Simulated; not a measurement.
# Run report: TiSi, single-point calculation

System: TiSi (Amm2, 2 atoms in the cell).
Method: DFT r2SCAN, scalar-relativistic, plane waves, PAW, no spin polarisation.

The structure derives from a Materials Project entry. Figures and captions count atoms from 1; the log counts them from 0 in places.

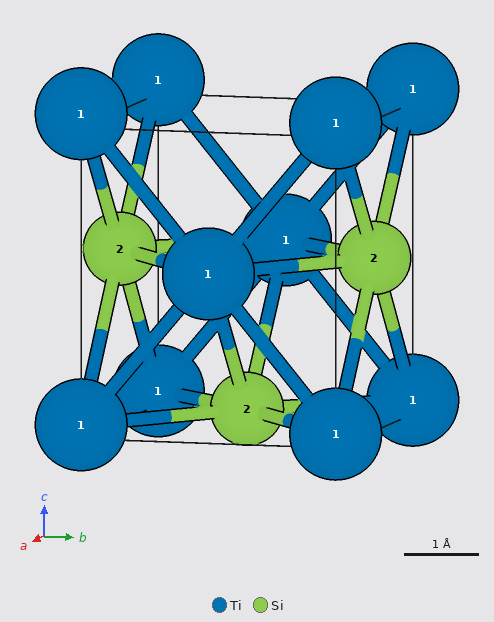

*The structure as given in the input (ball-and-stick view of the cell 2 times as large as that of the calculation, set on its symmetry axes, seen slightly off an axis; atoms are numbered from 1 in the order of the input). An atom can appear more than once, as a periodic image.*

## The input
```yaml
crystal:
  lattice:
    - [3.798949, 0.0, 0.0]
    - [0.0, 1.806697, 2.139481]
    - [0.0, -1.806697, 2.139481]
  atoms:
    - { symbol: Ti, position: [0.0, 0.044836, 0.044836] }
    - { symbol: Si, position: [0.5, 0.556664, 0.556664] }
basis:
  ecutwfc: 500
kpoints:
  mp_grid: { grid: [6, 6, 6] }
hamiltonian:
  xc: r2scan
scf:
  occupations: { method: gaussian, width: 0.1 }
output:
  forces: true
  stress: true
  eigenvalues: true
```

Run as:
```bash
dft run input.yaml --threads 1 --pin off --max-ram 2560MiB --backend cpu --events-out ev --progress --plain --runs-dir out
```

## Log
```
Engine: dft, aarch64-unknown-linux-gnu
Pseudopotentials: kind: paw
Pseudopotential: Ti, paw, valence charge 12, recommended cutoff 500 eV (meta_gga), Ti.paw
Pseudopotential: Si, paw, valence charge 4, recommended cutoff 500 eV (meta_gga), Si.paw
Functional definition: r2SCAN
  parameter k0 = 0.174
  parameter k1 = 0.065
  parameter a1 = 4.9479
  exchange = r2scan_x(k0 = k0, k1 = k1, a1 = a1)
  correlation = r2scan_c
Crystal: 2 atoms, lattice volume = 29.369 Å³
Basis set: ecut = 500 eV, 741 PW (Γ), exchange–correlation on 120×96×96 points (64 copies of the dense FFT grid, shifted against one another)
Bands: 12, of which v1, the nominal top of the filled ones, is band 8 counted from 1 (7 counted from 0)
Symmetry: 4 space group operations
Space group: Amm2 (ITA 38), of the structure as read, at distance tolerance 3.1e-5 Å
k-points: 52 of 216 (time reversal used)
Non-local potential: Ti, projectors of the file, l = 0: 3, l = 1: 2, l = 2: 3, l = 3: 1
Non-local potential: Si, projectors of the file, l = 0: 2, l = 1: 2, l = 2: 2
PAW form: soft (Blöchl's): semilocal exchange-correlation on the pseudo side does not see the compensation charge
PAW frozen core: Ti, regenerated for the run's functional (the file was generated under x = pbe(κ = 0.804, μ = 0.2195149727645171), c = pbe(β = 0.06672455060314922))
PAW frozen core: Si, regenerated for the run's functional (the file was generated under x = pbe(κ = 0.804, μ = 0.2195149727645171), c = pbe(β = 0.06672455060314922))
PAW one-centre angular grid: Ti, 590 points (default); XC on 160 Gauss nodes
PAW one-centre angular grid: Si, 302 points (default); XC on 160 Gauss nodes
Initial density: superposition of atomic densities (neutral atoms: chi_scale 0, normalization atom), corrected by the library's trained network
Initial wavefunctions: pseudopotential atomic-orbital guess
Functional: x = r2scan, c = r2scan; τ floored in thin density (d = 2e-4 eV/Å³)
SCF iter   1: F=—  HF=-3144.457260 eV  |F-HF|=—  |Δ(HF+E_count)|=         —  Δρ=1.33e-2  dr2=4.75e-2  dr2_τ=2.16e-2  ethr=1.77e-3  ⟨swp⟩=5.0  Hψ=3586  notcnv=0
preconditioner: auto → none  [metal: Δε(μ)=0.028 eV  Ē_g=6.723 eV  σ=0.100 eV  W_gap=0.16  n_scr=6 (ndim 8)  ℏωp=19.4 eV  f_vac=0.000  D(μ)=1.14/eV (n_scr^D=6)  sad-step TF]
SCF iter   2: F=—  HF=-3144.496073 eV  |F-HF|=—  |Δ(HF+E_count)|=   3.88e-2  Δρ=4.66e-3  dr2=4.09e-3  dr2_τ=7.09e-4  ethr=2.97e-4  ⟨swp⟩=2.6  Hψ=1602  notcnv=0  defer=2
SCF iter   3: F=—  HF=-3144.496692 eV  |F-HF|=—  |Δ(HF+E_count)|=   6.19e-4  Δρ=2.08e-3  dr2=8.55e-4  dr2_τ=4.66e-5  ethr=2.56e-5  ⟨swp⟩=2.3  Hψ=847  notcnv=0  defer=2
SCF iter   4: F=—  HF=-3144.497086 eV  |F-HF|=—  |Δ(HF+E_count)|=   3.94e-4  Δρ=9.11e-4  dr2=3.32e-4  dr2_τ=1.87e-5  ethr=5.34e-6  ⟨swp⟩=2.7  Hψ=975  notcnv=0  defer=2
SCF iter   5: F=—  HF=-3144.497056 eV  |F-HF|=—  |Δ(HF+E_count)|=   2.93e-5  Δρ=1.47e-4  dr2=1.88e-6  dr2_τ=2.82e-7  ethr=2.07e-6  ⟨swp⟩=2.1  Hψ=761  notcnv=0  defer=2
SCF iter   6: F=—  HF=-3144.497056 eV  |F-HF|=—  |Δ(HF+E_count)|=   3.80e-7  Δρ=1.95e-5  dr2=7.22e-8  dr2_τ=3.13e-9  ethr=6.25e-10  ⟨swp⟩=3.2  Hψ=2585  notcnv=0
SCF iter   7: F=-3144.497056 eV  HF=-3144.497056 eV  |F-HF|=1.23e-9  |Δ(HF+E_count)|=   9.67e-9  Δρ=3.73e-6  dr2=2.02e-9  dr2_τ=7.63e-11  ethr=4.51e-10  ⟨swp⟩=2.6  Hψ=2062  notcnv=0
SCF 1 converged in 7 iterations: F = -3144.497056 eV  dr2 = 2.02e-9
  greatest PAW one-centre occupation: 1.002 electrons in one spin orbital (limit 2), on the Ti atom at site 0 (counted from 0), in its partial waves of l = 1
SCF converged after 7 iterations
Free energy (F): -3144.497056 eV
Harris-Foulkes:  -3144.497056 eV  (|F-HF|=1.23e-9)
Internal energy: -3144.491173 eV  (E = F + TS)
E sigma→0 (E₀):  -3144.494115 eV
Entropy (-TS):   -0.005883 eV (-2.942 meV/atom)
Fermi energy:    13.258690 eV
--- Per-component energies (eV) ---
  E_band       = -143.738487
  E_kinetic    = 316.722481
  E_local      = -956.592753  (includes V_loc(G=0)·N_el)
  E_nonlocal   = 32.247126
  E_hartree    = 410.822694
  E_xc         = -146.311908
  E_vxc        = -185.619040  (∫ρ·V_xc dr)
  E_paw        = -1576.692312  (= ΣΔE_a)
  E_vpaw       = -183.471185  (= ΣTr[D̂ρ^β])
  E_aug_tail   = 0.000097  (compensation charges beyond the density's cutoff)
  E_vtau       = 11.329224  (kinetic-family band-sum trace: ∫τ·v_τ [+ j·A + Jᵃ·Aᵃ] dr)
  E_ewald      = -1224.356707
  E_core_change = -0.329890  (= ΣΔE_core)
  E_smearing   = -0.005883  (= −TS)
  E_closure    = -0.000000  (closes the sum)
  Σ components = -3144.497056   (vs F -3144.497056, Δ=0.00e0)
--- Forces (eV/Å), atoms counted from 1 ---
  atom   1  Ti    -0.00000000     0.00000000     0.04686893
  atom   2  Si     0.00000000     0.00000000    -0.04683771
  max |Σ_I F_I| component: 3.12e-5 eV/Å
--- Stress (GPa, compression-positive) ---
       -1.961622      -0.000000      -0.000000
       -0.000000      -0.994982       0.000000
       -0.000000       0.000000      -2.171648
  P = ⅓ Tr σ = -1.7094 GPa (-17.094 kbar)
--- Band table (eV; the first three rows and the last of 52) ---
  k-point 0: bands = ["-45.7295", "-21.0967", "-20.6611", "-20.5594", "0.9266", "10.8340", "11.4956", "12.1225", "15.1079", "15.9695", "16.4898", "18.7566"]
  k-point 1: bands = ["-45.7119", "-21.0786", "-20.7670", "-20.5898", "1.5119", "11.1723", "11.1956", "11.9398", "15.5548", "15.9657", "16.1084", "16.4865"]
  k-point 2: bands = ["-45.6765", "-21.0423", "-21.0397", "-20.5823", "3.1885", "9.3122", "10.6200", "12.1412", "15.3876", "15.8207", "16.3091", "17.3536"]
  k-point 51: bands = ["-45.5928", "-21.1289", "-21.0312", "-20.9918", "8.1487", "9.3924", "9.8454", "10.0603", "15.6599", "15.7917", "16.1584", "17.5475"]
```

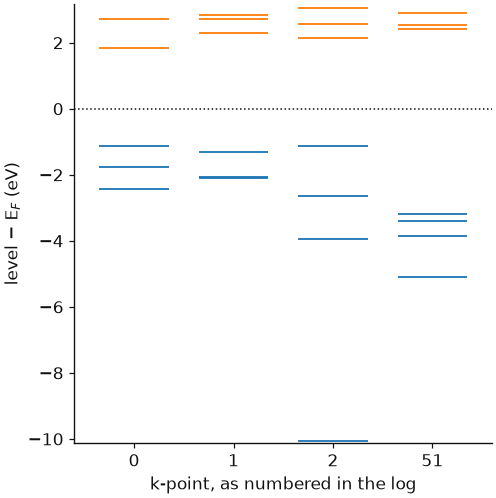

*Kohn–Sham levels near the Fermi level (dotted) at the few k-points that the log prints; levels within 0.02 eV of each other stand side by side.*

The system is metallic on the full mesh.

## Results in brief

| quantity | value |
| --- | --- |
| outcome | converged |
| space group (tolerance 0.01 Å) | Amm2 (38) |
| electrons treated | 16 |
| free energy | −3144.4971 eV |
| Fermi energy | 13.259 eV |
| gap on the k-point mesh | none (metallic) |
| pressure | −1.71 GPa |
| largest force (length of the vector) | 0.047 eV/Å |
| hardware | 1 thread of Arm Neoverse V1, 24 GiB of memory available, shared host |
| wall time | 6.2 s |
| peak memory | 0.38 GiB |
